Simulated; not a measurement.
# Dopants and impurities in Ge₃N₄

Foreign atoms in Ge₃N₄ (P6₃/m): Bi on a Ge site (Bi_Ge); W on a Ge site (W_Ge); La on a Ge site (La_Ge); Ru on a Ge site (Ru_Ge); Ca on a Ge site (Ca_Ge); As on a Ge site (As_Ge). All were run with PBEsol. Each line is the lowest formation energy of one defect, its slope the charge, its dots the transition levels. Chemical potentials are those of the pure elements.

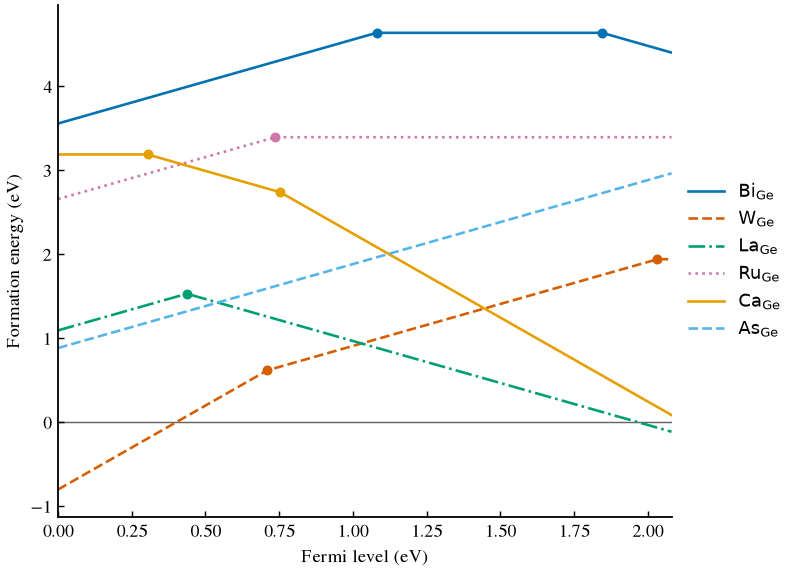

As_Ge is a donor for every position of the Fermi level in the gap. Ca_Ge is an acceptor with its level in the gap, 0.30 eV above the valence edge. W_Ge and Ru_Ge are donors with their level in the gap; W_Ge has the shallowest, 0.05 eV below the conduction edge. La_Ge can act either way, depending on the Fermi level.

```
defect  charge states  transition levels above the valence edge (eV)
 Bi_Ge       +1 to −1                  +1/0 at 1.08 and 0/−1 at 1.84
  W_Ge        +2 to 0                 +2/+1 at 0.71 and +1/0 at 2.03
 La_Ge       +1 to −1                                  +1/−1 at 0.44
 Ru_Ge        +1 to 0                                   +1/0 at 0.74
 Ca_Ge        0 to −2                 0/−1 at 0.30 and −1/−2 at 0.75
 As_Ge       +1 to −1                            none, +1 throughout
```

Charged states carry finite-size corrections of up to 1.32 eV. Levels within about 0.2 eV of a band edge can't be told from shallow ones in a cell of 56 atoms. The gap of 2.08 eV is that of PBEsol, which is as a rule too small; with a hybrid functional levels can move by several tenths of an eV too. Whether Ge₃N₄ takes this structure at room conditions isn't tested here. Compounds of the foreign elements can set lower chemical potentials, which raises each defect's energy by an amount of its own and leaves its levels alone; so compare slopes and levels rather than heights.

Values given without a source come from calculations.

Measured cost of this study's runs, whether or not they are used above, on shared hosts:

| run | level | formula | atoms | charge | k-mesh | cutoff | hardware | runs | wall time |
| --- | --- | --- | --- | --- | --- | --- | --- | --- | --- |
| relaxation of atoms | PBEsol | Ge23BiN32; Ge3N4 | 28 to 56 | -1 to +1 | 1×1×1 to 1×1×2 | 420 eV | 4 threads of Arm Neoverse V2 | 3 | 10 to 89 s each |
| relaxation of atoms | PBEsol, spin-polarised | Ge23BiN32 | 56 | 0 to +1 | 1×1×1 | 420 eV | 4 threads of Arm Neoverse V2 | 2 | 2.4 to 4.4 min each |
| SCF and bands | PBEsol | Ge3N4 | 14 | 0 | 4×4×9 | 420 eV | 4 threads of Arm Neoverse V2 | 2 | 87 to 90 s each |
| SCF, from a saved state | PBEsol | Ge23BiN32 | 56 | -1 to +1 | 2×2×2 | 420 eV | 4 threads of Arm Neoverse V2 | 2 | 66 to 69 s each |
| SCF, from a saved state | PBEsol, spin-polarised | Ge23BiN32 | 56 | 0 | 2×2×2 | 420 eV | 4 threads of Arm Neoverse V2 | 3 | 2.3 to 2.7 min each |
| SCF and fields at the nuclei, from a saved state | PBEsol, spin-polarised | Ge23BiN32 | 56 | 0 to +1 | 2×2×2 | 420 eV | 4 threads of Arm Neoverse V2 | 2 | 2.4 to 2.6 min each |
| SCF | PBEsol | Ge3N4 | 28 | 0 | 2×2×4 | 420 eV | 4 threads of Arm Neoverse V2 | 1 | 18 s |
| place-levels (post-processing) | PBEsol | Ge23BiN32 | 56 | 0 | – | – | 4 threads of Arm Neoverse V2 | 1 | 0.41 s |
| relaxation of atoms | PBEsol, spin-polarised | Ge23WN32; LaGe23N32; CaGe23N32 | 56 | -1 to +1 | 1×1×1 | 420 eV | 4 threads of Arm Neoverse V1 | 10 | 3 to 12 min each |
| relaxation of atoms | PBEsol | various | 28 to 56 | -2 to +2 | 1×1×1 to 1×1×2 | 420 eV | 4 threads of Arm Neoverse V1 | 9 | 9.7 s to 4 min each |
| SCF and bands | PBEsol | Ge3N4 | 14 | 0 | 4×4×9 | 420 eV | 4 threads of Arm Neoverse V1 | 6 | 80 s to 1.7 min each |
| SCF and fields at the nuclei, from a saved state | PBEsol, spin-polarised | Ge23WN32; LaGe23N32; CaGe23N32 | 56 | -1 to +1 | 2×2×2 | 420 eV | 4 threads of Arm Neoverse V1 | 10 | 2.7 to 3.7 min each |
| SCF, from a saved state | PBEsol | Ge23WN32; LaGe23N32; CaGe23N32 | 56 | -2 to +2 | 2×2×2 | 420 eV | 4 threads of Arm Neoverse V1 | 14 | 65 s to 1.8 min each |
| SCF | PBEsol | Ge3N4 | 28 | 0 | 2×2×4 | 420 eV | 4 threads of Arm Neoverse V1 | 3 | 18 to 21 s each |
| place-levels (post-processing) | PBEsol | Ge23WN32; LaGe23N32; CaGe23N32 | 56 | 0 | – | – | 4 threads of Arm Neoverse V1 | 3 | 0.55 to 0.67 s each |
| SCF, from a saved state | PBEsol, spin-polarised | LaGe23N32 | 56 | 0 | 2×2×2 | 420 eV | 4 threads of Arm Neoverse V1 | 3 | 4.1 to 4.7 min each |
| relaxation of atoms | PBEsol, spin-polarised | Ge23RuN32 | 56 | -1 to +1 | 1×1×1 | 420 eV | 4 threads of Intel Xeon Platinum 8259CL at 2.50GHz (Skylake/Cascade Lake) | 7 | 2.2 to 7 min each |
| relaxation of atoms | PBEsol | Ge23RuN32; Ge3N4 | 28 to 56 | 0 | 1×1×1 to 1×1×2 | 420 eV | 4 threads of Intel Xeon Platinum 8259CL at 2.50GHz (Skylake/Cascade Lake) | 2 | 12 s to 1.7 min each |
| SCF and bands | PBEsol | Ge3N4 | 14 | 0 | 4×4×9 | 420 eV | 4 threads of Intel Xeon Platinum 8259CL at 2.50GHz (Skylake/Cascade Lake) | 2 | 88 to 98 s each |
| SCF and fields at the nuclei, from a saved state | PBEsol, spin-polarised | Ge23RuN32 | 56 | -1 to +1 | 2×2×2 | 420 eV | 4 threads of Intel Xeon Platinum 8259CL at 2.50GHz (Skylake/Cascade Lake) | 7 | 2.3 to 3.1 min each |
| SCF, from a saved state | PBEsol | Ge23RuN32 | 56 | 0 | 2×2×2 | 420 eV | 4 threads of Intel Xeon Platinum 8259CL at 2.50GHz (Skylake/Cascade Lake) | 6 | 75 to 93 s each |
| SCF | PBEsol | Ge3N4 | 28 | 0 | 2×2×4 | 420 eV | 4 threads of Intel Xeon Platinum 8259CL at 2.50GHz (Skylake/Cascade Lake) | 1 | 19 s |
| place-levels (post-processing) | PBEsol | Ge23RuN32 | 56 | 0 | – | – | 4 threads of Intel Xeon Platinum 8259CL at 2.50GHz (Skylake/Cascade Lake) | 1 | 1.4 s |
| relaxation of atoms | PBEsol | Ge23AsN32; Ge3N4 | 28 to 56 | -1 to +1 | 1×1×1 to 1×1×2 | 420 eV | 4 threads of Intel Xeon Platinum 8375C at 2.90GHz (Ice Lake) | 3 | 9.1 to 99 s each |
| relaxation of atoms | PBEsol, spin-polarised | Ge23AsN32 | 56 | 0 | 1×1×1 | 420 eV | 4 threads of Intel Xeon Platinum 8375C at 2.90GHz (Ice Lake) | 1 | 1.8 min |
| SCF and bands | PBEsol | Ge3N4 | 14 | 0 | 4×4×9 | 420 eV | 4 threads of Intel Xeon Platinum 8375C at 2.90GHz (Ice Lake) | 2 | 61 to 70 s each |
| SCF, from a saved state | PBEsol | Ge23AsN32 | 56 | -1 to +1 | 2×2×2 | 420 eV | 4 threads of Intel Xeon Platinum 8375C at 2.90GHz (Ice Lake) | 2 | 44 to 58 s each |
| SCF, from a saved state | PBEsol, spin-polarised | Ge23AsN32 | 56 | 0 | 2×2×2 | 420 eV | 4 threads of Intel Xeon Platinum 8375C at 2.90GHz (Ice Lake) | 2 | 1.7 to 2 min each |
| SCF and fields at the nuclei, from a saved state | PBEsol, spin-polarised | Ge23AsN32 | 56 | 0 | 2×2×2 | 420 eV | 4 threads of Intel Xeon Platinum 8375C at 2.90GHz (Ice Lake) | 1 | 1.7 min |
| SCF | PBEsol | Ge3N4 | 28 | 0 | 2×2×4 | 420 eV | 4 threads of Intel Xeon Platinum 8375C at 2.90GHz (Ice Lake) | 1 | 14 s |
| place-levels (post-processing) | PBEsol | Ge23AsN32 | 56 | 0 | – | – | 4 threads of Intel Xeon Platinum 8375C at 2.90GHz (Ice Lake) | 1 | 0.36 s |

Each time is that of one step. Some steps read the files of earlier runs, which need not all be listed here.
